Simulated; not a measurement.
Input

```
crystal:
  lattice:
    - [0.0, 1.9609, 1.9609]
    - [1.9609, 0.0, 1.9609]
    - [1.9609, 1.9609, 0.0]
  atoms:
    - { symbol: Pt, position: [0.0, 0.0, 0.0] }
hamiltonian:
  xc: pbe
  pseudopotentials: { kind: nc_fr, accuracy: standard }
  dispersion: d4
magnetization:
  noncollinear: true
  spin_orbit: true
kpoints:
  mp_grid: { grid: [12, 12, 12] }
scf:
  occupations: { method: gaussian, width: 0.1 }
output:
  forces: true
  stress: true
  eigenvalues: true
  xc_energy_on_converged_density: [lda, pbesol, rpbe, revpbe, blyp]
  write_density: true
  write_potential: true
  elf: true
  volumetric_format: npy
```

Launched as:

```sh
dft run input.yaml --threads 1 --pin off --max-ram 2560MiB --backend cpu --events-out ev --progress --plain --runs-dir out
```

Below, planes, directions and counts refer to the conventional cell (a = 3.92 Å, b = 3.92 Å, c = 3.92 Å, α = 90.00°, β = 90.00°, γ = 90.00°).

Space group Fm-3m; computed pressure about 3 GPa in this cell.

Theory: Kohn-Sham DFT of a periodic cell, PBE with D4, spin-orbit coupling, PseudoDojo standard.

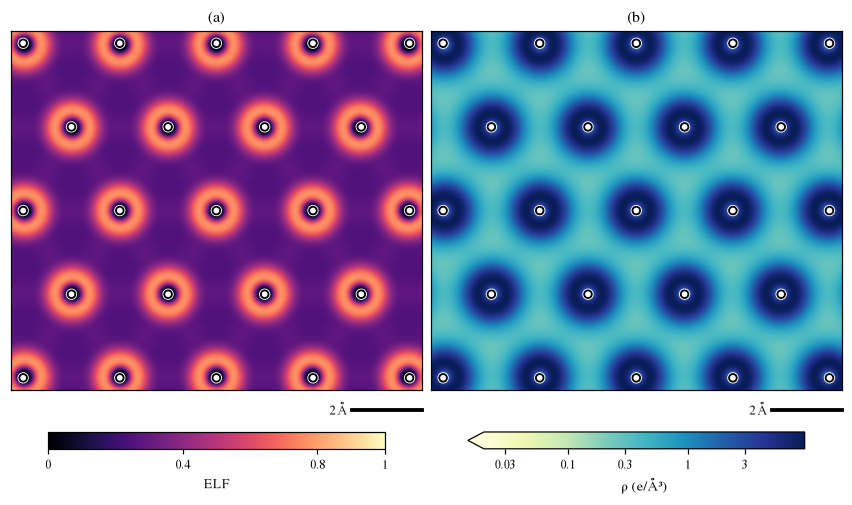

Pt. (a) ELF; (b) valence electron density on the (111) plane of the conventional cell. Circles mark the nuclei in the plane (Pt).

The density is the valence pseudo-density of a pseudopotential calculation; it isn't the true density close to the nuclei.

Q: Read the bonding off the picture.

A:
- The plane passes through Pt nuclei.
- Pt–Pt (2.77 Å): ρ at the midpoint is about 0.38 e/Å³; the ELF is about 0.30 at the midpoint (no shared electron pair shows on this line).
- Between the atoms the lowest density in this plane is 0.27 e/Å³.
- The features right at Pt lie inside the core regions, where the map follows smoothed inner orbitals and isn't to be read closely.

Timing: the run behind this took 19 s (wall time) on one thread of Arm Neoverse V2, with a peak memory of 0.42 GiB. The host was shared with other jobs. The program was a development build.
